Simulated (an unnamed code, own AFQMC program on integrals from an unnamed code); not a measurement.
# CH₃S (doublet): quantum Monte Carlo beside coupled cluster at distance C1–S2 = 2.887 Å, cc-pVDZ

How near does AFQMC come to the top of the ladder for CH₃S (doublet)?

The runs use the unnamed code, Gaussian basis, and an in-house AFQMC program on its integrals; all values are calculated; cc-pVDZ, frozen cores.

The runs, in order: PBE (unrestricted); r2SCAN (unrestricted); PBE0 (unrestricted); B3LYP (unrestricted); wB97M-V (unrestricted); B2PLYP (unrestricted); CCSD(T) on ROHF; CCSDT(Q) on ROHF; Phaseless AFQMC, CISD trial on ROHF; Phaseless AFQMC, single-determinant trial on ROHF; CCSD(T) on UHF; CCSDT(Q) on UHF; Phaseless AFQMC, CISD trial on UHF; Phaseless AFQMC, single-determinant trial on UHF.

2 further runs of the same task are left out: 1 for a known fault of the program, 1 that didn't finish.

## Step 1: What is computed

The geometry derives from a PBE0/def2-TZVP stationary point (not a proven minimum). One bond is set to the value named and the two fragments are kept rigid.

5 atoms, charge 0, spin multiplicity 2.

Atoms are counted from 1 here; the program's logs count them from 0.

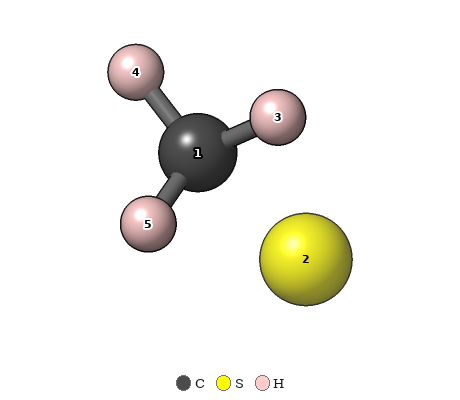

The geometry (carbon dark grey, sulfur yellow, hydrogen pink); atoms are numbered from 1 in the order of the file.

As a file:

```
C    -0.0102    0.0000    1.9414
S     0.0012    0.0000   -0.9456
H     1.0405    0.0000    2.2544
H    -0.4777    0.8983    2.3462
H    -0.4777   -0.8983    2.3462
```

## Step 2: PBE (unrestricted)

File in.yaml:

```yaml
crystal:
  periodic: [false, false, false]
  atoms:
    - {symbol: C, position_ang: [-0.010245, -0.000001, 1.941408]}
    - {symbol: S, position_ang: [0.001162, 0.000001, -0.945569]}
    - {symbol: H, position_ang: [1.040545, 0.000004, 2.254379]}
    - {symbol: H, position_ang: [-0.477715, 0.898302, 2.346229]}
    - {symbol: H, position_ang: [-0.477706, -0.898309, 2.346228]}
basis:
  gaussian: {orbitals: cc-pVDZ}
magnetization: {spin_polarized: true, initial_magnetization: 1}
hamiltonian: {xc: {name: PBE}}
output: {orbitals: {seedname: orbitals}}
```

On the command line:

```console
$ dft run in.yaml --threads 1 --pin off --events-out ev --progress --plain --max-ram 1382MiB
```

Log:

```text
Functional definition: PBE
  name "PBE"
  cite "Perdew, Burke & Ernzerhof, Phys. Rev. Lett. 77, 3865 (1996) doi:10.1103/PhysRevLett.77.3865"
  parent pbe
  parameter kappa = 0.804
  parameter beta = 0.06672455060314922
  exchange = pbe_x(kappa = kappa, mu = beta*pi^2/3)
  correlation = pbe_c(beta = beta)
605 factors; their error is unknown
mean field evaluation 1: about -11898.8403 eV, gradient 4.2e1 eV
mean field evaluation 2: about -11848.7180 eV, gradient 7.4e1 eV
mean field evaluation 4: about -11908.8709 eV, gradient 1.4e1 eV
mean field evaluation 8: about -11911.0258 eV, gradient 4.0e-1 eV
mean field evaluation 16: about -11911.0166 eV, gradient 1.0e-2 eV
mean field evaluation 32: about -11911.0166 eV, gradient 3.8e-2 eV
mean field evaluation 64: about -11902.8565 eV, gradient 5.0e0 eV
mean field evaluation 96: about -11909.6783 eV, gradient 4.6e-1 eV
mean field evaluation 128: about -11911.0186 eV, gradient 3.0e-3 eV
mean field -11911.01919747 eV, -437.7218819284 hartree, gradient 1.2e-6 eV, S^2 0.974807; 14 other end points of the search recorded, 0 dependent functions left out
reference -11911.01922659 eV, -437.7218829982 hartree; 13, 12 occupied and 34, 35 virtual orbitals, 605 factors
Total energy: -11911.01922659 eV, -437.7218829982 hartree
```

Wall time 20 s (1 thread of Arm Neoverse N1, shared host).

From the report: ⟨S²⟩ of the determinant 0.975 (pure doublet: 0.75).

## Step 3: r2SCAN (unrestricted)

Changes to in.yaml since step 2:

```diff
@@ -11,3 +11,2 @@
 magnetization: {spin_polarized: true, initial_magnetization: 1}
-hamiltonian: {xc: {name: PBE}}
-output: {orbitals: {seedname: orbitals}}
+hamiltonian: {xc: {name: r2SCAN}}
```

Same command.

Log, shortened:

```text
Functional definition: r2SCAN
  name "r2SCAN"
  cite "Furness, Kaplan, Ning, Perdew & Sun, J. Phys. Chem. Lett. 11, 8208 (2020) doi:10.1021/acs.jpclett.0c02405"
  cite "Furness, Kaplan, Ning, Perdew & Sun, J. Phys. Chem. Lett. 11, 9248 (2020) doi:10.1021/acs.jpclett.0c03077"
  parent r2scan
[...]
605 factors; their error is unknown
[...]
mean field -11915.91028771 eV, -437.9016261793 hartree, gradient 8.2e-6 eV, S^2 1.258030; 11 other end points of the search recorded, 0 dependent functions left out
reference -11915.91029567 eV, -437.9016264718 hartree; 13, 12 occupied and 34, 35 virtual orbitals, 605 factors
Total energy: -11915.91029567 eV, -437.9016264718 hartree
```

It took 58 s on 1 thread of Arm Neoverse N1, shared host.

From the report: ⟨S²⟩ of the determinant 1.258 (pure doublet: 0.75). The determinant is far from a pure spin state, so its energy mixes those of several spin states (harmless only where they are near-degenerate, as at dissociation).

## Step 4: PBE0 (unrestricted)

Changes to in.yaml since step 3:

```diff
@@ -11,2 +11,3 @@
 magnetization: {spin_polarized: true, initial_magnetization: 1}
-hamiltonian: {xc: {name: r2SCAN}}
+hamiltonian: {xc: {name: PBE0}}
+output: {orbitals: {seedname: orbitals}}
```

Launched as before.

Log, shortened:

```text
Functional definition: PBE0
  name "PBE0"
  cite "Adamo & Barone, J. Chem. Phys. 110, 6158 (1999) doi:10.1063/1.478522"
  cite "Perdew, Burke & Ernzerhof, Phys. Rev. Lett. 77, 3865 (1996) doi:10.1103/PhysRevLett.77.3865"
  parent pbe
[...]
454 factors; integrals over basis functions are off by at most 1.0e-3 eV
[...]
mean field -11912.10322274 eV, -437.7617191220 hartree, gradient 5.0e-6 eV, S^2 1.311474; 7 other end points of the search recorded, 0 dependent functions left out
reference -11912.10324469 eV, -437.7617199286 hartree; 13, 12 occupied and 34, 35 virtual orbitals, 454 factors
Total energy: -11912.10324469 eV, -437.7617199286 hartree
```

It took 20 s on 1 thread of Arm Neoverse N1, shared host.

From the report: ⟨S²⟩ of the determinant 1.311 (pure doublet: 0.75). The determinant is far from a pure spin state, so its energy mixes those of several spin states (harmless only where they are near-degenerate, as at dissociation).

## Step 5: B3LYP (unrestricted)

Changes to in.yaml since step 4:

```diff
@@ -11,3 +11,2 @@
 magnetization: {spin_polarized: true, initial_magnetization: 1}
-hamiltonian: {xc: {name: PBE0}}
-output: {orbitals: {seedname: orbitals}}
+hamiltonian: {xc: {name: B3LYP}}
```

Launched as before.

Log, shortened:

```text
Functional definition: B3LYP
  name "B3LYP"
  cite "Stephens, Devlin, Chabalowski & Frisch, J. Phys. Chem. 98, 11623 (1994) doi:10.1021/j100096a001"
  cite "Becke, Phys. Rev. A 38, 3098 (1988) doi:10.1103/PhysRevA.38.3098"
  cite "Lee, Yang & Parr, Phys. Rev. B 37, 785 (1988) doi:10.1103/PhysRevB.37.785"
  cite "Vosko, Wilk & Nusair, Can. J. Phys. 58, 1200 (1980) doi:10.1139/p80-159"
[...]
454 factors; integrals over basis functions are off by at most 1.0e-3 eV
[...]
mean field -11917.97421961 eV, -437.9774742777 hartree, gradient 9.7e-6 eV, S^2 1.211062; 3 other end points of the search recorded, 0 dependent functions left out
reference -11917.97442634 eV, -437.9774818749 hartree; 13, 12 occupied and 34, 35 virtual orbitals, 454 factors
Total energy: -11917.97442634 eV, -437.9774818749 hartree
```

It took 9 s on 1 thread of Arm Neoverse N1, shared host.

From the report: ⟨S²⟩ of the determinant 1.211 (pure doublet: 0.75).

## Step 6: wB97M-V (unrestricted)

Changes to in.yaml since step 5:

```diff
@@ -11,2 +11,3 @@
 magnetization: {spin_polarized: true, initial_magnetization: 1}
-hamiltonian: {xc: {name: B3LYP}}
+hamiltonian: {xc: {name: wB97M-V}}
+output: {orbitals: {seedname: orbitals}}
```

Same command.

Log, shortened:

```text
Functional definition: wB97M-V
  name "wB97M-V"
  cite "Mardirossian & Head-Gordon, J. Chem. Phys. 144, 214110 (2016) doi:10.1063/1.4952647"
  cite "Becke, J. Chem. Phys. 107, 8554 (1997) doi:10.1063/1.475007"
  cite "Vydrov & Van Voorhis, J. Chem. Phys. 133, 244103 (2010) doi:10.1063/1.3521275"
  # Of w^i u^j: cxij and so on, Table III.
[...]
  gx(w, u) = 1 - cx + cx01*u + cx10*w
  gss(w, u) = css00 + css04*u^4 + css10*w + css20*w^2 + css43*w^4*u^3
  gos(w, u) = cos00 + cos10*w + (cos20 + cos21*u)*w^2 + (cos60 + cos61*u)*w^6
[...]
      + integral(e_c_pw_mod_opposite_spin*gos(b97_w_opposite, b97_u_opposite)) + vv10(b, c)
454 factors; integrals over basis functions are off by at most 1.0e-3 eV
150 factors; integrals over basis functions are off by at most 1.0e-5 eV
[...]
mean field -11915.70179391 eV, -437.8939641734 hartree, gradient 3.6e-6 eV, S^2 1.341047; 4 other end points of the search recorded, 0 dependent functions left out
reference -11915.70182457 eV, -437.8939653002 hartree; 13, 12 occupied and 34, 35 virtual orbitals, 454 factors
Total energy: -11915.70182457 eV, -437.8939653002 hartree
```

Run time: 58 s. Hardware: 1 thread of Arm Neoverse N1, shared host.

From the report: ⟨S²⟩ of the determinant 1.341 (pure doublet: 0.75). The determinant is far from a pure spin state, so its energy mixes those of several spin states (harmless only where they are near-degenerate, as at dissociation).

## Step 7: B2PLYP (unrestricted)

Changes to in.yaml since step 6:

```diff
@@ -11,3 +11,3 @@
 magnetization: {spin_polarized: true, initial_magnetization: 1}
-hamiltonian: {xc: {name: wB97M-V}}
-output: {orbitals: {seedname: orbitals}}
+hamiltonian: {xc: {name: B2PLYP}}
+correlation: {electrons: outside_noble_gas}
```

Launched as before.

Log, shortened:

```text
Functional definition: B2PLYP
  name "B2PLYP"
  cite "Grimme, J. Chem. Phys. 124, 034108 (2006) doi:10.1063/1.2148954"
  cite "Becke, Phys. Rev. A 38, 3098 (1988) doi:10.1103/PhysRevA.38.3098"
  cite "Lee, Yang & Parr, Phys. Rev. B 37, 785 (1988) doi:10.1103/PhysRevB.37.785"
[...]
454 factors; integrals over basis functions are off by at most 1.0e-3 eV
[...]
mean field -11910.18861550 eV, -437.6913586037 hartree, gradient 3.7e-6 eV, S^2 1.483084; 8 other end points of the search recorded, 0 dependent functions left out
6 core orbitals not correlated: weight in the atoms' cores, before any rotation towards them, 1.000 or more for the frozen orbitals, at most 0.000 for the correlated occupied ones
reference -11910.18874696 eV, -437.6913634350 hartree; 7, 6 occupied and 34, 35 virtual orbitals, 454 factors
second order -7.42694135 eV of doubles, -0.00000000 eV of singles
Total energy: -11912.19402113 eV, -437.7650559014 hartree
```

Wall time 22 s (1 thread of Arm Neoverse N1, shared host).

From the report: ⟨S²⟩ of the determinant 1.483 (pure doublet: 0.75). The determinant is far from a pure spin state, so its energy mixes those of several spin states (harmless only where they are near-degenerate, as at dissociation).

## Step 8: CCSD(T) on ROHF

Changes to in.yaml since step 7:

```diff
@@ -10,4 +10,3 @@
   gaussian: {orbitals: cc-pVDZ}
-magnetization: {spin_polarized: true, initial_magnetization: 1}
-hamiltonian: {xc: {name: B2PLYP}}
-correlation: {electrons: outside_noble_gas}
+magnetization: {spin_polarized: false, initial_magnetization: 1}
+correlation: {method: ccsd_t, electrons: outside_noble_gas, hamiltonian_folder: ham}
```

The command is unchanged.

Log, shortened:

```text
Functional definition: HF
  name "HF"
  cite "Fock, Z. Phys. 61, 126 (1930) doi:10.1007/BF01340294"
  parent pbe
[...]
454 factors; integrals over basis functions are off by at most 1.0e-3 eV
[...]
mean field -11891.08989418 eV, -436.9894935410 hartree, gradient 4.2e-6 eV, S^2 0.750000; 16 other end points of the search recorded, 0 dependent functions left out
[...]
determinant -11891.08989418 eV, -436.9894935410 hartree, with singles and doubles -11899.76286967 eV, -437.3082195114 hartree
determinant -11891.08767263 eV, -436.9894119003 hartree, with singles and doubles -11899.76039977 eV, -437.3081287442 hartree
determinant -11890.62433241 eV, -436.9723844616 hartree, with singles and doubles -11898.28465180 eV, -437.2538960066 hartree
determinant -11890.03397520 eV, -436.9506892343 hartree, with singles and doubles -11897.82420955 eV, -437.2369750662 hartree
[...]
determinant -11890.73412505 eV, -436.9764192666 hartree, with singles and doubles -11899.73528655 eV, -437.3072058505 hartree
determinant -11890.73412505 eV, -436.9764192666 hartree, with singles and doubles -11899.80268373 eV, -437.3096826511 hartree
unrestricted determinant -11892.85981266 eV, -437.0545368452 hartree, S^2 1.6282
6 core orbitals not correlated: weight in the atoms' cores, before any rotation towards them, 1.000 or more for the frozen orbitals, at most 0.000 for the correlated occupied ones
reference -11891.08989418 eV, -436.9894935410 hartree; 7, 6 occupied and 34, 35 virtual orbitals, 454 factors
second order -7.28000123 eV of doubles, -0.07664059 eV of singles
cycle   1  -7.96913592 eV  change   -8.9e-1 eV  update   1.2e-1
[...]
cycle  16  -8.71580595 eV  change    2.8e-6 eV  update   4.6e-6
perturbative correction -0.44202539 eV, -0.0162441335 hartree
WARN: these amplitudes may be one of several solutions (largest doubles amplitude 0.30, level shift 1.07 eV)
Total energy: -11900.24772553 eV, -437.3260376354 hartree
```

Wall time 24 s (1 thread of Arm Neoverse N1, shared host).

From the report: correlation -9.1578 eV; T1 0.064; largest double amplitude 0.30. The report flags that the cluster equations may have other roots.

This run also writes the integrals to the folder ham.

## Step 9: CCSDT(Q) on ROHF

Changes to in.yaml since step 8:

```diff
@@ -11,2 +11,2 @@
 magnetization: {spin_polarized: false, initial_magnetization: 1}
-correlation: {method: ccsd_t, electrons: outside_noble_gas, hamiltonian_folder: ham}
+correlation: {method: ccsdt_q, electrons: outside_noble_gas}
```

Launched as before.

Log, shortened:

```text
Functional definition: HF
  name "HF"
  cite "Fock, Z. Phys. 61, 126 (1930) doi:10.1007/BF01340294"
  parent pbe
[...]
882 factors; integrals over basis functions are off by at most 1.5e-7 eV
[...]
mean field -11891.08992541 eV, -436.9894946886 hartree, gradient 4.2e-6 eV, S^2 0.750000; 16 other end points of the search recorded, 0 dependent functions left out
[...]
determinant -11891.08992541 eV, -436.9894946886 hartree, with singles and doubles -11899.76291184 eV, -437.3082210611 hartree
determinant -11891.08770254 eV, -436.9894129997 hartree, with singles and doubles -11899.76043063 eV, -437.3081298784 hartree
determinant -11890.62438619 eV, -436.9723864376 hartree, with singles and doubles -11898.28471854 eV, -437.2538984592 hartree
determinant -11890.03403240 eV, -436.9506913362 hartree, with singles and doubles -11897.82427736 eV, -437.2369775581 hartree
[...]
determinant -11890.73415618 eV, -436.9764204105 hartree, with singles and doubles -11899.73533049 eV, -437.3072074651 hartree
determinant -11890.73415618 eV, -436.9764204105 hartree, with singles and doubles -11899.80272275 eV, -437.3096840850 hartree
unrestricted determinant -11892.85985814 eV, -437.0545385167 hartree, S^2 1.6282
6 core orbitals not correlated: weight in the atoms' cores, before any rotation towards them, 1.000 or more for the frozen orbitals, at most 0.000 for the correlated occupied ones
reference -11891.08992541 eV, -436.9894946886 hartree; 7, 6 occupied and 34, 35 virtual orbitals, 882 factors
second order -7.28004573 eV of doubles, -0.07664041 eV of singles
cycle   1  -7.96914492 eV  change   -8.9e-1 eV  update   1.3e-1
[...]
cycle  29  -9.20142312 eV  change   -3.6e-7 eV  update   2.8e-7
perturbative correction -0.03966387 eV, -0.0014576204 hartree
WARN: these amplitudes may be one of several solutions (largest doubles amplitude 0.40, level shift 1.07 eV)
Total energy: -11900.33101241 eV, -437.3290983719 hartree
```

It took 4.4 min on 1 thread of Arm Neoverse N1, shared host; peak memory 0.76 GiB.

From the report: correlation -9.2411 eV; T1 0.050; largest double amplitude 0.40. The report flags that the cluster equations may have other roots.

## Step 10: Phaseless AFQMC, CISD trial on ROHF

It reads the integrals that the CCSD(T) run on this determinant wrote.

On the command line:

```console
$ afqmc ham --method phaseless --trial cisd --walkers 60 --populations 1 --least-time 40 --time-step 0.005 --steps-per-block 50 --equilibration-blocks 40 --max-blocks 300 --target-error 0.00086 --factor-cut 1e-05 --start spin_pure --seed 5464 --release-times 0.24,0.51,0.99,1.62,2.4 --release-step 0.03 --release-every 4 --taylor-order 6
```

Log:

```text
orbitals 41  electrons 7 6  factors 306 of 454
reference energy -436.98949354 Eh
CCSD correlation -0.32029927 Eh in 17 cycles, weight of the determinant in the CISD state 0.7363
energy of the start -437.309793 Eh
 block  time / (1/Eh)  mean weight  energy / Eh
     1     0.250  1.0001  -437.303278
     2     0.500  0.9993  -437.306261
     3     0.750  0.9964  -437.308573
     4     1.000  0.9996  -437.314844
     5     1.250  0.9977  -437.317205
     6     1.500  0.9989  -437.319080
     7     1.750  0.9984  -437.317211
     8     2.000  0.9999  -437.313272
     9     2.250  0.9993  -437.317845
    10     2.500  0.9994  -437.315254
    11     2.750  1.0022  -437.315107
    16     4.000  0.9991  -437.318599
    21     5.250  1.0003  -437.320757
    26     6.500  0.9999  -437.324405
    31     7.750  0.9993  -437.317293
    36     9.000  1.0020  -437.333812
    41    10.250  0.9981  -437.321871
    46    11.500  1.0023  -437.321622
    51    12.750  1.0014  -437.340168
    56    14.000  0.9988  -437.334970
    61    15.250  0.9957  -437.313209
    66    16.500  0.9996  -437.321679
    71    17.750  0.9987  -437.322834
    76    19.000  0.9985  -437.319551
    81    20.250  0.9986  -437.326897
    86    21.500  0.9982  -437.323110
    91    22.750  0.9990  -437.339060
    96    24.000  0.9988  -437.327594
   101    25.250  0.9997  -437.324213
   106    26.500  1.0004  -437.320649
   111    27.750  1.0029  -437.312648
   116    29.000  0.9997  -437.320697
   121    30.250  1.0020  -437.321965
   126    31.500  1.0007  -437.323366
   131    32.750  0.9973  -437.319980
   136    34.000  0.9984  -437.322678
   141    35.250  0.9996  -437.328199
   146    36.500  1.0012  -437.338250
   151    37.750  1.0006  -437.312144
   156    39.000  1.0018  -437.327247
   161    40.250  1.0007  -437.320369
   166    41.500  1.0000  -437.335052
   171    42.750  1.0029  -437.310350
   176    44.000  0.9990  -437.322530
   181    45.250  1.0017  -437.320355
   186    46.500  1.0006  -437.319779
   191    47.750  0.9995  -437.321467
   196    49.000  0.9999  -437.318225
blocks merged  error / Eh  count
     1  0.000567  160
     2  0.000666  80
     4  0.000786  40
     8  0.000758  20
    16  0.000852  10
released: time / (1/Eh)  energy / Eh  error  mean overlap
  0.24  -437.326039  0.001162  1.0023
  0.51  -437.326177  0.000791  1.0030
  0.99  -437.325734  0.001042  1.0299
  1.62  -437.324904  0.001662  1.0288
  2.40  -437.325817  0.002153  1.0462
energy -437.324335 +/- 0.000786 Eh
```

Energy -11900.2014 ± 0.0214 eV. Caveats: constraint bias not in the error; other roots.

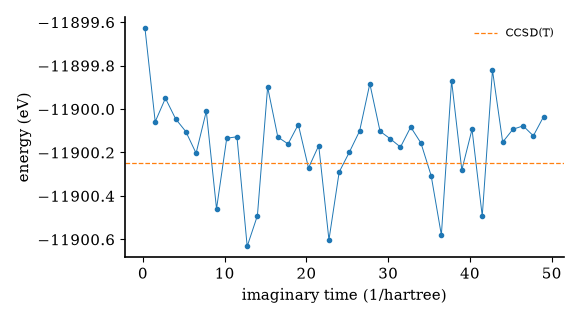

Block energies along the walk.

## Step 11: Phaseless AFQMC, single-determinant trial on ROHF

It reads the integrals that the CCSD(T) run on this determinant wrote.

On the command line:

```console
$ afqmc ham --method phaseless --trial hf --walkers 120 --populations 1 --least-time 40 --time-step 0.005 --steps-per-block 20 --equilibration-blocks 160 --max-blocks 600 --target-error 0.00258 --factor-cut 1e-05 --start spin_pure --seed 3979 --taylor-order 6
```

Log:

```text
orbitals 41  electrons 7 6  factors 306 of 454
reference energy -436.98949354 Eh
CCSD correlation -0.32029927 Eh in 17 cycles, weight of the determinant in the CISD state 0.7363
energy of the start -436.989494 Eh
 block  time / (1/Eh)  mean weight  energy / Eh
     1     0.100  1.0016  -437.045941
     2     0.200  1.0016  -437.095913
     3     0.300  1.0015  -437.133142
     4     0.400  1.0025  -437.167788
     5     0.500  0.9981  -437.177691
     6     0.600  1.0037  -437.204981
     7     0.700  0.9995  -437.219938
     8     0.800  1.0001  -437.235529
     9     0.900  1.0003  -437.253623
    10     1.000  1.0003  -437.265569
    20     2.000  1.0024  -437.283355
    39     3.900  0.9983  -437.278983
    58     5.800  1.0010  -437.325557
    77     7.700  0.9988  -437.310932
    96     9.600  1.0010  -437.280046
   115    11.500  1.0017  -437.345432
   134    13.400  1.0028  -437.335202
   153    15.300  0.9967  -437.356993
   172    17.200  0.9982  -437.315686
   191    19.100  1.0020  -437.299427
   210    21.000  1.0001  -437.332632
   229    22.900  1.0021  -437.341756
   248    24.800  0.9980  -437.383737
   267    26.700  0.9985  -437.328658
   286    28.600  1.0012  -437.334789
   305    30.500  1.0016  -437.344604
   324    32.400  0.9956  -437.337165
   343    34.300  1.0025  -437.336790
   362    36.200  0.9994  -437.296359
   381    38.100  1.0022  -437.292410
   400    40.000  0.9986  -437.293026
   419    41.900  1.0001  -437.294001
   438    43.800  0.9993  -437.319886
   457    45.700  0.9999  -437.291741
   476    47.600  0.9984  -437.349092
   495    49.500  0.9995  -437.312182
   514    51.400  1.0007  -437.306387
   533    53.300  1.0019  -437.275139
   552    55.200  0.9991  -437.312739
   571    57.100  1.0006  -437.310876
   590    59.000  0.9978  -437.299626
   609    60.900  0.9991  -437.302998
   628    62.800  0.9986  -437.319415
   647    64.700  0.9974  -437.331708
   666    66.600  0.9995  -437.297079
   685    68.500  1.0006  -437.316008
   704    70.400  1.0016  -437.349088
   723    72.300  1.0009  -437.356854
   742    74.200  0.9997  -437.328605
blocks merged  error / Eh  count
     1  0.001178  600
     2  0.001526  300
     4  0.002021  150
     8  0.002525  75
    16  0.003042  37
    32  0.003219  18
    64  0.003999  9
energy -437.317238 +/- 0.003219 Eh
```

Energy -11900.0083 ± 0.0876 eV. Caveats: constraint bias not in the error; other roots. The error still grows with block length (0.0828 to 0.1088 eV), so the bar may be too small.

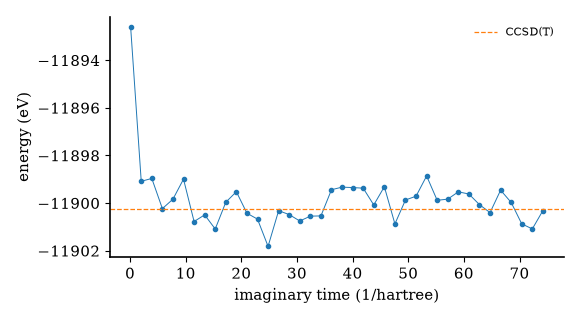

Block energies along the walk.

(Continued in part 2 of 2.)
